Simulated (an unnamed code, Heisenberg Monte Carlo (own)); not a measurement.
# TiCl3: the spin model worked by hand

Given the computed couplings of TiCl3, work out by hand what they imply, and check the program's own numbers.

Calculated with the unnamed code; PBEsol with U = 3 eV on Ti d; plane-wave spin-polarised DFT, collinear, default PAW files, exchange couplings from one run's states.

In doubt: couplings from runs with rigid moments are approximate, which bears on exchange couplings and what follows from them; warnings of the run leave room for a lower electronic state (unnamed code), so energies may not be the lowest and differences between runs may mislead.

## 1. The starting structure

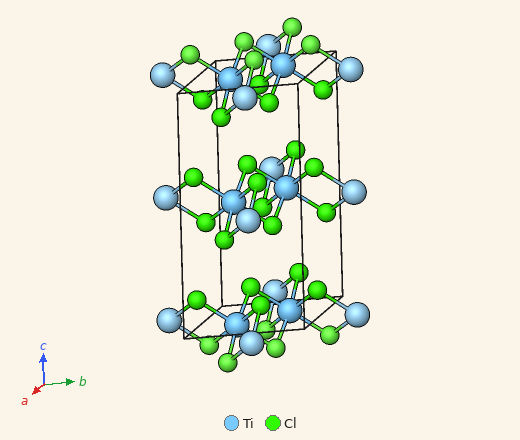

The cell as given, slightly off an axis (titanium blue, chlorine green). Some periodic images of atoms are drawn too.

## 2. What the run gave

input.yaml

```yaml
crystal:
  lattice:
    - [6.1384767305, 0.0, 0.0]
    - [-3.0692383652, 5.3160767891, 0.0]
    - [0.0, 0.0, 12.700076]
  atoms:
    - { symbol: Ti, position: [0.66666667, 0.33333333, 0.0], spin: 0.8 }
    - { symbol: Ti, position: [0.66666667, 0.33333333, 0.5], spin: -0.8 }
    - { symbol: Ti, position: [0.33333333, 0.66666667, 0.0], spin: 0.8 }
    - { symbol: Ti, position: [0.33333333, 0.66666667, 0.5], spin: -0.8 }
    - { symbol: Cl, position: [0.64304, 0.64304, 0.3890355] }
    - { symbol: Cl, position: [0.64304, 0.64304, 0.8890355] }
    - { symbol: Cl, position: [0.35696, 0.35696, 0.1109645] }
    - { symbol: Cl, position: [0.35696, 0.35696, 0.6109645] }
    - { symbol: Cl, position: [0.0, 0.35696, 0.3890355] }
    - { symbol: Cl, position: [0.0, 0.35696, 0.8890355] }
    - { symbol: Cl, position: [0.35696, 0.0, 0.3890355] }
    - { symbol: Cl, position: [0.35696, 0.0, 0.8890355] }
    - { symbol: Cl, position: [0.64304, 0.0, 0.1109645] }
    - { symbol: Cl, position: [0.64304, 0.0, 0.6109645] }
    - { symbol: Cl, position: [0.0, 0.64304, 0.1109645] }
    - { symbol: Cl, position: [0.0, 0.64304, 0.6109645] }
magnetization:
  spin_polarized: true
kpoints:
  mp_grid: { grid: [6, 6, 2] }
  band_path:
    path:
      - [0.0, 0.0, 0.0]
      - [0.5, 0.0, 0.0]
      - [0.3333333333, 0.3333333333, 0.0]
      - [0.0, 0.0, 0.0]
      - [0.0, 0.0, 0.5]
      - [0.5, 0.0, 0.5]
      - [0.3333333333, 0.3333333333, 0.5]
    npoints: 11
hamiltonian:
  xc: pbesol
  hubbard:
    sites: [{ species: Ti, l: d, u_eff: 3.0, starting_ns: occupation_matrices }]
    projectors: ortho-atomic
scf:
  occupations: { method: fermi_dirac, width: 0.1 }
  lower_state_search: "off"
output:
  write_bands: true
  eigenstates:
    nscf_kmesh: { grid: [6, 6, 3] }
    top_band: c132
    exchange_couplings: { magnetic: [{ species: Ti }], moments: rigid }
checkpoint:
  read: ground.run
```

The run is started by

```
$ dft run input.yaml --threads 4 --pin off --max-ram 8192MiB --backend cpu --events-out ev --progress --plain --runs-dir out
```

Numbers of over 12 decimals in the logs are rounded to 6 here.

What it wrote:

```text
[...]
k-point 0 ↑: bands = [... 62 lower, 1.6609, 1.6609, 2.5981, 2.9730, 5.1579, 5.1579, 5.2567, 5.2567, ... 14 higher]
  k-point 1 ↑: bands = [... 62 lower, 1.6536, 1.6536, 2.5981, 2.9887, 5.1582, 5.1582, 5.2586, 5.2586, ... 14 higher]
  k-point 2 ↑: bands = [... 62 lower, 1.5883, 1.6001, 2.6801, 3.0178, 5.1593, 5.1706, 5.2287, 5.2374, ... 14 higher]
  k-point 13 ↓: bands = [... 62 lower, 1.4780, 1.4780, 2.9627, 2.9627, 5.1171, 5.1295, 5.1586, 5.1586, ... 14 higher]
Occupation matrices written to <dir>
[key lines of the parts left out:]
SCF converged after 10 iterations
Magnetization: -0.0000 μB (66.0000 up, 66.0000 down)
Free energy (F): -22642.827315 eV
Fermi energy:    4.030784 eV
```

The job ended after 2.4 min (4 threads of Arm Neoverse V1, shared host; peak memory 3.3 GiB; 9.3 min of CPU time).

This run about the antiferromagnetic state, at rigid moments, gave the couplings below. The convention is E = −Σ J_ij e_i·e_j over ordered pairs of unit vectors, so every pair counts twice and J > 0 favours parallel moments. The Ti atoms that carry the moments see the same couplings, so one of them stands for all; s is +1 for neighbours whose moment is parallel in this state and −1 for opposed ones.

```tsv
distance (Å)	neighbours z	s	J (meV)
3.54	3	+1	0.962
6.14	6	+1	0.0295
```

Shells beyond 6.14 Å are left out: from this cut on the running sum stays, over the next shells, within 2.5 % of the sum out to 10.6 Å, so closeness to the program's value is partly built in; the exercise shows the formula.

## 3. The molecular field

In mean field each spin sees h = 2 J₀ m along its own direction, with J₀ = Σ z s J (the 2 comes from counting each pair twice). For classical unit spins m = coth x − 1/x with x = h/k_BT, which is x/3 for small x, so order sets in at k_BT = 2 J₀/3.

| distance (Å) | z × s × J | term (meV) | running J₀ (meV) | 2 J₀/3k_B (K) |
| --- | --- | --- | --- | --- |
| 3.54 | 3 × (+1) × (0.962) | 2.89 | 2.89 | 22.3 |
| 6.14 | 6 × (+1) × (0.0295) | 0.177 | 3.06 | 23.7 |

With k_B = 0.08617 meV/K: T = 2 × 3.063 / (3 × 0.08617) = 23.7 K. The program, summing all shells, gives 24.1 K.

## 4. Energies of other orders

The energy of a collinear order is −Σ z s J a spin, with the signs s of that order. Summed by program over every pair out to 10.6 Å, against the free energies of self-consistent runs at a smearing of 0.1 eV (meV a magnetic atom, above «antiferro q=(0,0,1/2) +−+−»; q in fractions of the reciprocal vectors of the smallest cell):

| typed order | from the couplings | self-consistent | largest moment (μB) |
| --- | --- | --- | --- |
| ferro ++ | 0.101 | 0.0928 | 0.82 |
| antiferro q=(0,1/2,1/2) +−+− | 2.15 | 2.17 | 0.82 |
| antiferro q=(0,1/2,0) +−−+ | 4.23 | 4.24 | 0.81 |
| antiferro +− | 5.94 | 5.75 | 0.81 |

## 5. What came out

| Property | Result |
| --- | --- |
| J₀ from the table | 3.06 meV |
| mean-field temperature by hand | 23.7 K |
| mean-field temperature of the program | 24.1 K |

In words: The table gives J₀ = 3.06 meV and a mean-field temperature of 23.7 K, 1.8 % from the program's value. Summed by distance, the neighbours at 3.54 Å support the order most, with 2.89 meV. The couplings miss the energies of the other orders by up to 9 %; leaving out the last 1 Å of pairs moves the sums by under 0.01 meV. Fluctuations lower the estimate: 9.96 K by Tyablikov and 12.5 K by Monte Carlo (own code), smoothed heat-capacity peak, against 24.1 K in mean field.

To bear in mind: In sibling runs with other settings (the Hubbard U; 5 of 5 at rigid moments) the mean-field temperature, where this order stays the lowest by its couplings, runs from 15.0 to 38.5 K; it is not, or not firmly, in 2 (U = 0 and U = 1.2 eV on Ti d). This exercise is set only for crystals whose listed pairs give the program's mean-field value within 4 %, so that agreement is no test of the method. Temperatures are for classical spins of fixed length. Couplings at rigid moments can miss size and sign. The cell is a computed entry of a database, at its computed volume; whether it is the phase that this substance takes at low temperature was not checked, so the results belong to this structure alone. The program's own search for lower states was off in the run that this rests on.

[Logs and program files are shortened in this print: banners, set-up blocks, solver, clock and traceback lines can be left out without a mark of their own.]

[Logs are printed without paths, hosts, clocks, repeated set-up lines and the standing remarks that a program may print on its own settings, such as how far it seeks lower states.]

[Hosts, paths, dates, database ids (printed as entryN), source tags and the programs' standing remarks are cut or masked in the printed files.]

[Where a cell is said to come from a database of computed structures, the database is the Materials Project.]
